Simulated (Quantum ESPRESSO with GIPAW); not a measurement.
# ¹³C MAS NMR of C₂H₃N from first principles

C₂H₃N in the monoclinic space group P2₁/c. Shieldings were computed by the GIPAW method with PBEsol in Quantum ESPRESSO, after the atoms had been relaxed in the given cell. No reference is used here: the axis counts from the most shielded site, C(2). The spectrum is drawn from the tensors for spinning at 15 kHz in 18.8 T, with lines 1.3 ppm wide; couplings between nuclei are left out.

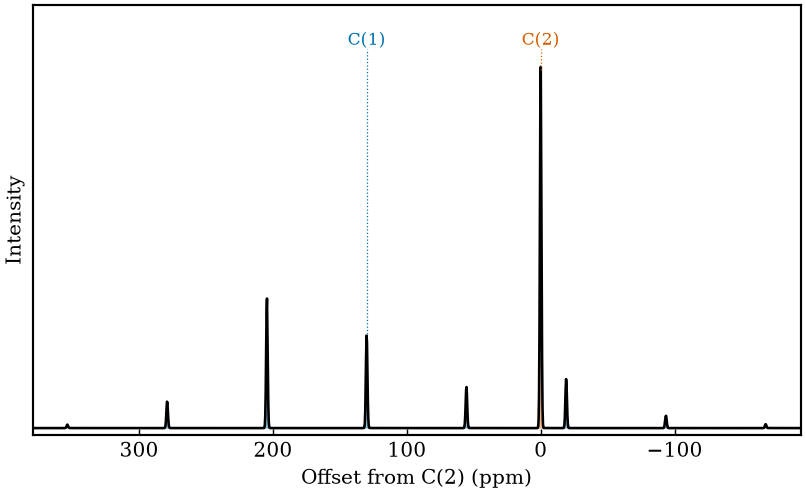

```
site                           neighbours  atoms in the computed cell  offset (ppm)
C(1)    one N and one C at 1.17 to 1.44 Å                           4         130.0
C(2)  one C and three H at 1.10 to 1.44 Å                           4           0.0
```

A line together with its sidebands counts the atoms of its site, here 1 : 1 from left to right. The scale runs to the left, so the line farthest to the right belongs to the most shielded site, C(2). Sidebands repeat each line at steps of 74.5 ppm, the spinning rate over the resonance frequency (201.3 MHz).

Measured cost of this study's runs, whether or not they are used above (PBEsol, H3C2N, 24 atoms, k-mesh 4×2×2, cutoff 55 Ry), all on 4 MPI ranks of Arm Neoverse V1, shared host:

| program | run | wall time |
| --- | --- | --- |
| Quantum ESPRESSO's pw.x | SCF | 58 s |
| Quantum ESPRESSO's gipaw.x | NMR shieldings | 9.7 min |

Each time is that of one step. Some steps read the files of earlier runs, which need not all be listed here.

[This study's Quantum ESPRESSO runs used a patched development version (8.0dev).]
